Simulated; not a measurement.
# Where Sb_O puts its levels in the gap of TiO2 (Pbcn)

Wanted: the transition levels of a substitutional impurity in TiO2 (Pbcn), from a cell of 96 host atoms with 1 O taken out and 1 Sb put in.

Calculated with an electronic-structure code; place-levels on r2SCAN runs: charge-transition levels and formation energies with image-charge correction and potential alignment at the atomic sites; PAW set soft_1.

**1. Set-up**

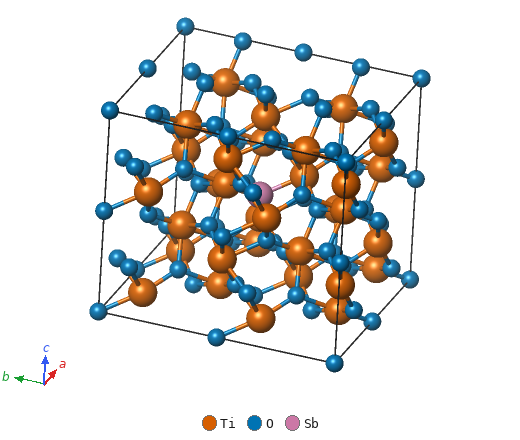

Start, viewed from a free direction; titanium orange, oxygen blue, antimony pink. Bonds to atoms that aren't drawn are left out. Some periodic images of atoms are drawn too.

The cell holds 96 atoms: 32 Ti, 63 O and 1 Sb. Its edges and angles: a = 9.092 Å, b = 11.028 Å, c = 9.789 Å, α = 90.0°, β = 90.0°, γ = 90.0°. It derives from TiO2 (space group Pbcn). Nearest the centre at fractional (0.386, 0.559, 0.540): Sb47 at 0.00 Å, Ti39 at 1.87 Å, Ti76 at 1.95 Å, Ti62 at 2.10 Å, O54 at 2.58 Å, O94 at 2.66 Å, O17 at 2.76 Å, O41 at 2.76 Å.

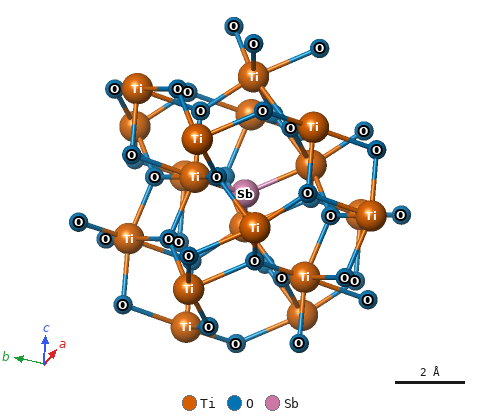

The atoms within 5 Å of the centre.

Known beforehand: the electronic dielectric constant, (8.12, 6.56, 7.66), and the static one, (96.87, 32.60, 88.33), computed on the host (DFPT, PBEsol, on the r2SCAN cell), and a cell off the functional's own equilibrium shifts the ionic part.

The cell's shortest repeat is 9.1 Å.

**2. The runs of each charge state**

Levels follow from differences of total energies between charge states, each relaxed by itself.

Each atom starts 0.05 Å or so off its site in a random direction. Forces are taken at one point at (¼, ¼, ¼). The cell holds 1 electron more than the neutral one, with a uniform background that keeps it neutral on the whole.

The sampling was tested on the host first: at the k-points planned (1x1x1 shifted 0.25 0.25 0.25) its energy lies 0.000 eV an atom from the dense-mesh value, under the bound of 0.02 eV set for this test; that bounds the host's error, not the defect's.

One of the inputs; charge, spin and start change from state to state.

qm1.relax/input.yaml

```yaml
crystal:
  lattice:
    - [9.09219236, 0.0, 0.0]
    - [0.0, 11.02767219, 0.0]
    - [0.0, 0.0, 9.78926936]
  atoms:
    - { symbol: Ti, position: [0.25, 0.33790918, 0.375] }
    - { symbol: Ti, position: [0.0, 0.41209082, 0.125] }
[... 3 atom lines left out ...]
    - { symbol: O, position: [0.11443544, 0.44091944, 0.45958336] }
    - { symbol: O, position: [0.38556456, 0.44091944, 0.29041664] }
[... 9 atom lines left out ...]
    - { symbol: O, position: [0.36443544, 0.30908056, 0.54041664] }
[... 1 atom line left out ...]
    - { symbol: O, position: [0.38556456, 0.44091944, 0.79041664] }
[... 5 atom lines left out ...]
    - { symbol: Ti, position: [0.25, 0.83790918, 0.375] }
[... 7 atom lines left out ...]
    - { symbol: O, position: [0.36443544, 0.69091944, 0.29041664] }
[... 2 atom lines left out ...]
    - { symbol: O, position: [0.13556456, 0.69091944, 0.45958336] }
[... 2 atom lines left out ...]
    - { symbol: Ti, position: [0.25, 0.66209082, 0.625] }
[... 1 atom line left out ...]
    - { symbol: O, position: [0.36443544, 0.80908056, 0.54041664] }
[... 3 atom lines left out ...]
    - { symbol: O, position: [0.36443544, 0.69091944, 0.79041664] }
    - { symbol: O, position: [0.11443544, 0.55908056, 0.70958336] }
    - { symbol: Sb, position: [0.38556456, 0.55908056, 0.54041664] }
[... 6 atom lines left out ...]
    - { symbol: O, position: [0.61443544, 0.44091944, 0.45958336] }
[... 7 atom lines left out ...]
    - { symbol: Ti, position: [0.5, 0.41209082, 0.625] }
[... 13 atom lines left out ...]
    - { symbol: Ti, position: [0.5, 0.58790918, 0.375] }
[... 7 atom lines left out ...]
    - { symbol: O, position: [0.63556456, 0.69091944, 0.45958336] }
[... 2 atom lines left out ...]
    - { symbol: Ti, position: [0.75, 0.66209082, 0.625] }
    - { symbol: Ti, position: [0.5, 0.58790918, 0.875] }
[... 5 atom lines left out ...]
    - { symbol: O, position: [0.61443544, 0.55908056, 0.70958336] }
[... 1 atom line left out ...]
    - { symbol: O, position: [0.63556456, 0.69091944, 0.95958336] }
  host:
    repeats: [2, 2, 2]
    atoms:
      - { symbol: Ti, position: [0.5, 0.67581836, 0.75] }
      - { symbol: Ti, position: [0.0, 0.82418164, 0.25] }
      # ... 10 more atoms of the perfect host
total_charge: -1
basis:
  ecutwfc: 500
  xc_grid: 2
hamiltonian:
  xc: r2scan
  pseudopotentials: { kind: paw, paw: { folder: soft_1 } }
kpoints:
  mp_grid: { grid: [1, 1, 1], shift: [0.25, 0.25, 0.25] }
scf:
  occupations: { method: fixed }
  max_iter: 60
output:
  forces: true
  charged_corrections:
    epsilon: [8.12, 6.56, 7.66]
    static_epsilon: [96.87, 32.6, 88.33]
    defect_position: [0.385565, 0.559081, 0.540417]
relax:
  f_tol: 0.02
  max_steps: 80
  random_displacement: { amplitude: 0.05, seed: 6657 }
checkpoint:
  write: "../qm1.relax.run"
  compress: false
  write_wavefunctions: true
  write_every: 100000
```

On the command line:

```bash
dft run input.yaml --threads 8 --pin off --max-ram 15073MiB --backend cpu --events-out ev --progress --plain --runs-dir out
```

The relaxed structure is kept and the sampling changed to a 2×2×2 shifted mesh.

The run of this state that the levels use, under r2SCAN:

qm1.point/input.yaml

```yaml
crystal:
  checkpoint: "../qm1.relax.run"
  host: checkpoint
total_charge: -1
basis:
  ecutwfc: 500
  xc_grid: 2
hamiltonian:
  xc: r2scan
  pseudopotentials: { kind: paw, paw: { folder: soft_1 } }
kpoints:
  mp_grid: { grid: [2, 2, 2], shift: [0.5, 0.5, 0.5] }
scf:
  occupations: { method: fermi_dirac, width: 0.01 }
  max_iter: 60
output:
  forces: true
  eigenvalues: true
  charged_corrections:
    epsilon: [8.12, 6.56, 7.66]
    static_epsilon: [96.87, 32.6, 88.33]
    defect_position: [0.385565, 0.559081, 0.540417]
  eigenstates: { localisation: true }
  populations: true
  band_densities: [{ bands: [v1, v1] }, { bands: [c1, c1] }]
  write_density: true
  write_potential: true
  volumetric_format: npy
  elf: true
checkpoint:
  read: "../qm1.relax.run"
  write: "../qm1.point.run"
  compress: false
  write_wavefunctions: false
  write_every: 100000
```

Relaxations under r2SCAN at one point at (¼, ¼, ¼); times on 8 threads of Arm Neoverse V2, shared host:

| charge | moment (μB) | occupations | outcome | steps | largest displacement against the far atoms (Å) | time |
| --- | --- | --- | --- | --- | --- | --- |
| −1 | 0 | fixed | converged | 20 | 0.82 | 8.2 min |
| 0 | 1 | fixed | converged | 24 | 0.70 | 22 min |
| −1 | 2 | fixed | converged | 20 | 0.65 | 23 min |

Single points under r2SCAN at a 2×2×2 shifted mesh; times on 8 threads of Arm Neoverse V2, shared host:

| charge | moment (μB) | occupations | outcome | time |
| --- | --- | --- | --- | --- |
| −1 | 0 | fermi-dirac | converged | 2.6 min |
| 0 | 1 | fermi-dirac | converged | 5.8 min |
| −1 | 2 | fermi-dirac | converged | 6.5 min |

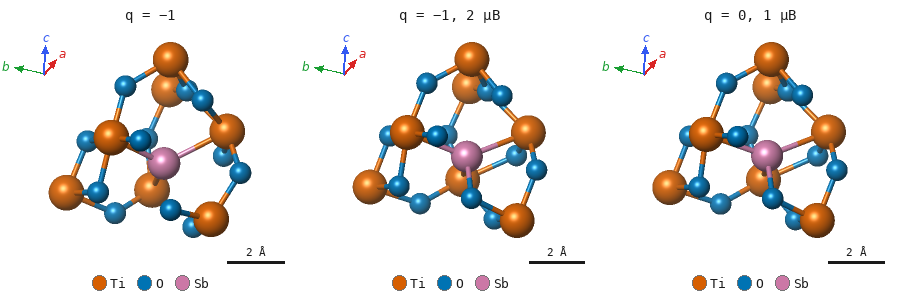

The structures near the centre after relaxation with r2SCAN, by charge.

Distances (Å) from Sb47 to the nearest atoms after relaxation with r2SCAN:

| charge | moment (μB) | 1. | 2. | 3. | 4. | 5. | 6. |
| --- | --- | --- | --- | --- | --- | --- | --- |
| −1 | 0 | Ti 2.50 | Ti 2.52 | Ti 2.54 | O 2.64 | O 2.73 | O 2.76 |
| −1 | 2 | O 2.08 | Ti 2.49 | Ti 2.53 | Ti 2.62 | O 2.64 | O 2.76 |
| 0 | 1 | O 2.09 | Ti 2.49 | Ti 2.52 | O 2.63 | Ti 2.64 | O 2.74 |

**3. Levels against the band edges, r2SCAN**

A charged cell interacts with its images and the background, and its potential has another zero than the host's. place-levels removes the first by a point-charge model, screened by the static dielectric constant since the ions have relaxed around the charge, and the second by comparing potentials at atoms far from the defect.

The host is a run of the defect-free crystal in the same cutoffs, grids and k-points, so that basis and sampling errors cancel in part in the differences. Its band edges come from a run of the primitive cell that searches the zone for them. The host is run in a cell of 24 atoms on a matching mesh. Chemical potentials are energies per atom of O (O2 molecule) and Sb (A7 rhombohedral), run with the same functional and cutoff.

levels.point.yaml

```yaml
host:
  run: host.point.run
  levels_from: { run: edges.point.run }
states: [qm1.point.run, q0_M1.point.run, qm1_M2.point.run]
geometry_from:
  qm1.point.run: qm1.relax.run
  q0_M1.point.run: q0_M1.relax.run
  qm1_M2.point.run: qm1_M2.relax.run
  host.point.run: host.relax.run
chemical_potentials:
  O:
    energy: -565.989614
    dataset: <sha256 of the dataset>
  Sb:
    energy: -6499.197686
    dataset: <sha256 of the dataset>
epsilon: [8.12, 6.56, 7.66]
static_epsilon: [96.87, 32.6, 88.33]
vertical:
  - { from: qm1.point.run, to: qm1.point_neutral.run }
  - { from: qm1_M2.point.run, to: qm1_M2.point_neutral.run }
```

On the command line:

```bash
dft place-levels levels.point.yaml -- --threads 8 --pin off --max-ram 15073MiB
```

Numbers of over 12 decimals in the logs are rounded to 6 here.

The log of the run:

```text
[... repeated set-up lines and file paths are left out, and long positions are rounded to six places ...]
(0/-1) 3.051 eV above the valence edge, in the conduction band
formation energy of charge 0: +10.144 eV with the Fermi level at the valence edge
formation energy of charge -1: +13.195 eV with the Fermi level at the valence edge
vertical -1 to 0: no energy, since no alignment is typed
  the change from vertical[0].from (qm1.point.run) to vertical[0].to (qm1.point_neutral.run): by its spins about the atoms it stands at 0.356 0.437 0.487, with an rms radius of about 3.0 Å (1.9 1.4 1.7 Å across the planes of the cell's vectors); [...]
vertical -1 to 0: no energy, since no alignment is typed
  the change from vertical[1].from (qm1_M2.point.run) to vertical[1].to (qm1_M2.point_neutral.run): by its potential at epsilon [8.12, 6.56, 7.66] it stands at 0.363 0.214 0.372, with an rms radius of about 4.1 Å (2.2 2.8 2.0 Å across the planes of the cell's [...]
  edges by r2scan of host.levels_from (edges.point.run), its mesh sampled to repeats of 27.28 Å (the valence edge +0.137 eV and the conduction edge -0.074 eV from those of the host's own run), gap 3.046 eV; the host is sampled to repeats of 26.72 Å
  the defect's cells are sampled to repeats of 26.72 Å, like sampling
  charge 0: +0.000 eV for its dipole among its images, +0.225 omitted
  charge -1: -122593.2555 eV with its correction of -0.416 eV, at epsilon [96.87, 32.6, 88.33], aligned at sites: +0.4416 eV, mean over 63 atomic sites at or beyond 4.55 Å from the defect at [0.3856, 0.5591, 0.5404], with +0.000000 for the charge's moments [...]
  charge -1: states[0] (qm1.point.run) stands 0.204 eV higher, with a moment of 0.00 μB against 2.00
  of states[1] (q0_M1.point.run): the far atoms show a dipole or second moment of the defect's charge, for which the correction takes or leaves out 0.225 eV: further moments aren't read, and the relaxed atoms' own pattern can pass for one, so compare a larger [...]
  of states[2] (qm1_M2.point.run): it parts from the run at its places by a charge that spreads by about 2.8 Å along one vector (1.9 Å or more is wide), by its potential at epsilon [8.12, 6.56, 7.66], taken for that of held ions (one typed too small widens [...]
  of states[0] (qm1.point.run): it parts from the run at its places by a charge that spreads by about 1.9 Å along one vector (1.6 Å or more is wide), by the spins about the atoms, where the cell does not tell a trapped carrier from a band state. [...]
  of vertical[0].from (qm1.point.run): it parts from the run at its places by a charge that spreads by about 1.9 Å along one vector (1.6 Å or more is wide), by the spins about the atoms, where the cell does not tell a trapped carrier from a band state. [...]
  of vertical[0].to (qm1.point_neutral.run): stability_check_not_made
  of vertical[1].from (qm1_M2.point.run): its moments differ from the host's by 2.3 Bohr magnetons in all (their sizes sum to 2.3), and by over 0.25 at 1 of the sites, 1 far from the defect: check that it is in the host's magnetic order and in its lowest [...]
  of vertical[1].to (qm1_M2.point_neutral.run): its moments differ from the host's by 1.1 Bohr magnetons in all (their sizes sum to 1.1), and by over 0.25 at 1 of the sites, 1 far from the defect: check that it is in the host's magnetic order and in its [...]
```

It took 0.36 s on 8 threads of Arm Neoverse V2, shared host.

Levels between the charges placed, in eV above the valence top:

|  | gap (eV) | (0/−1) |
| --- | --- | --- |
| r2SCAN | 3.05 | 3.05 |

Corrections by state:

| charge | moment (μB) | image terms and alignment (eV) | band filling (eV) | ε used | over the lowest of its charge, as the program ranks them, band filling apart (eV) |
| --- | --- | --- | --- | --- | --- |
| 0 | 1.0 | 0.000 | - | - | 0.000 |
| −1 | 2.0 | -0.416 | - | principal values (32.60, 88.33, 96.87) | 0.000 |
| −1 | 0.0 | -0.367 | - | principal values (32.60, 88.33, 96.87) | 0.204 |

The charged structures listed were also run neutral, and place-levels reads from each pair, by the potential or the spins, how wide the charge is by which they differ; that can be the carrier of either run.

| charge | rms radius (Å) | spread where it is widest against the cell (Å) | wide from (Å) | reading |
| --- | --- | --- | --- | --- |
| −1 | 4.1 | 2.81 | 1.91 | wide |

The neutral runs of these pairs need not share the spin of the lowest neutral state, and very wide values only mean spread over the cell.

From the program's caveats on the states, each cut to its opening words:

- charge 0 (1 μB): the far atoms show a dipole or second moment of the defect's charge, for which the correction takes or leaves out 0.225 eV: further moments aren't read, and [...]
- charge 0 (1 μB): its displacements don't fall off away from the defect: farther atoms stand 0.051 Å off the host's places
- charge 0 (1 μB), −1 (2 μB): flagged: stability check not made
- charge −1 (2 μB): it parts from the run at its places by a charge that spreads by about 2.8 Å along one vector (1.9 Å or more is wide), by its potential at epsilon [8.12, 6.56, [...]
- charge −1 (2 μB): its moments differ from the host's by 2.3 Bohr magnetons in all (their sizes sum to 2.3), and by over 0.25 at 1 of the sites, 1 far from the defect: check that [...]
- charge −1 (2 μB): its displacements don't fall off away from the defect: farther atoms stand 0.053 Å off the host's places
- charge −1: it parts from the run at its places by a charge that spreads by about 1.9 Å along one vector (1.6 Å or more is wide), by the spins about the atoms, where the [...]

The host's formation energy from the elements is -3.318 eV per atom; it sets how far the chemical potentials can move.

Formation energies (eV), O-rich (Δμ(O) = 0.00 eV, Δμ(Ti) = -9.95 eV, Δμ(Sb) = 0.00 eV):

| charge | Fermi level at the valence top | at the conduction bottom |
| --- | --- | --- |
| 0 | 10.14 | 10.14 |
| −1 | 13.19 | 10.15 |

Formation energies (eV), Ti-rich (Δμ(Ti) = 0.00 eV, Δμ(O) = -4.98 eV, Δμ(Sb) = 0.00 eV):

| charge | Fermi level at the valence top | at the conduction bottom |
| --- | --- | --- |
| 0 | 5.17 | 5.17 |
| −1 | 8.22 | 5.17 |

**4. The same at the relaxations' own k-points**

The relaxations' own energies give the levels at their sampling, for comparison.

levels.relax_mesh.yaml

```yaml
host:
  run: host.relax.run
  levels_from: { run: edges.relax.run }
states: [qm1.relax.run, q0_M1.relax.run, qm1_M2.relax.run]
chemical_potentials:
  O:
    energy: -565.989614
    dataset: <sha256 of the dataset>
  Sb:
    energy: -6499.197686
    dataset: <sha256 of the dataset>
```

On the command line:

```bash
dft place-levels levels.relax_mesh.yaml -- --threads 8 --pin off --max-ram 15073MiB
```

The log of the run:

```text
(0/-1) 3.032 eV above the valence edge, 0.014 eV under the conduction edge
formation energy of charge 0: +10.154 eV with the Fermi level at the valence edge
formation energy of charge -1: +13.186 eV with the Fermi level at the valence edge
  edges by r2scan of host.levels_from (edges.relax.run), its mesh sampled to repeats of 27.28 Å (the valence edge +0.137 eV and the conduction edge -0.074 eV from those of the host's own run), gap 3.046 eV; the host is sampled to repeats of 13.36 Å
[... the lines on each state left out ...]
```

Run time: 0.12 s. Hardware: 8 threads.

Levels between neighbouring charges, in eV above the valence top:

|  | gap (eV) | (0/−1) |
| --- | --- | --- |
| one point at (¼, ¼, ¼) | 3.05 | 3.03 |
| a 2×2×2 shifted mesh | 3.05 | 3.05 |

Going from one point at (¼, ¼, ¼) to a 2×2×2 shifted mesh moves the levels that carry no band-filling term by up to 0.02 eV and formation energies against the elements by up to 0.01 eV.

**5. Outcome**

```json
{
  "gap of the host": "3.05 eV (r2SCAN)",
  "level (0/minus 1)": "3.05 eV above the valence top, at the conduction bottom",
  "lowest of the charges placed, just above the valence top (0.02 eV)": "0",
  "lowest of the charges placed, just below the conduction bottom (0.02 eV)": "0",
  "lowest formation energy at mid-gap of the charges run, O-rich": "10.14 eV",
  "lowest formation energy at mid-gap of the charges run, Ti-rich": "5.17 eV"
}
```

Of the charges placed (−1 and 0), 0 is the lowest from 0.02 eV above the valence top to 0.02 eV below the conduction bottom, a gap of 3.05 eV. (0/−1) lies 0.00 eV from a band edge, less than the doubt on such levels. Charges above 0 were not placed, so these runs say nothing of levels that involve them. States placed: 0 at 1 μB; −1 at 2 μB and 0 μB. Other spin states or structures, where not listed, weren't placed. Sb is taken at its element; compounds, which aren't counted here, bound the chemical potentials and would shift these formation energies. Going from one point at (¼, ¼, ¼) to a 2×2×2 shifted mesh moves the levels that carry no band-filling term by up to 0.02 eV and formation energies against the elements by up to 0.01 eV. Keep in mind: r2SCAN makes the gap too small and tends to spread out bound carriers; where a gas molecule sets a chemical potential or the host's formation energy, its binding is uncorrected; spin–orbit coupling, which can matter with heavy atoms, is left out; force components of up to 0.11 eV/Å remain in a run at the final settings.

[Logs are printed without paths, hosts, clocks, repeated set-up lines and the standing remarks that a program may print on its own settings, such as how far it seeks lower states.]

[Hosts, paths, dates, database ids (printed as entryN), source tags and the programs' standing remarks are cut or masked in the printed files.]

[Where a table of states has a column of steps, it counts the stored structures, which are thinned; the runs took as many ionic steps or more.]

[A defect's name tells the site on which it was built; relaxed atoms can leave that site.]

[For some hosts the program warned that the k-mesh of the response run may be too coarse for force constants and the static dielectric constant; such warnings are not shown here.]
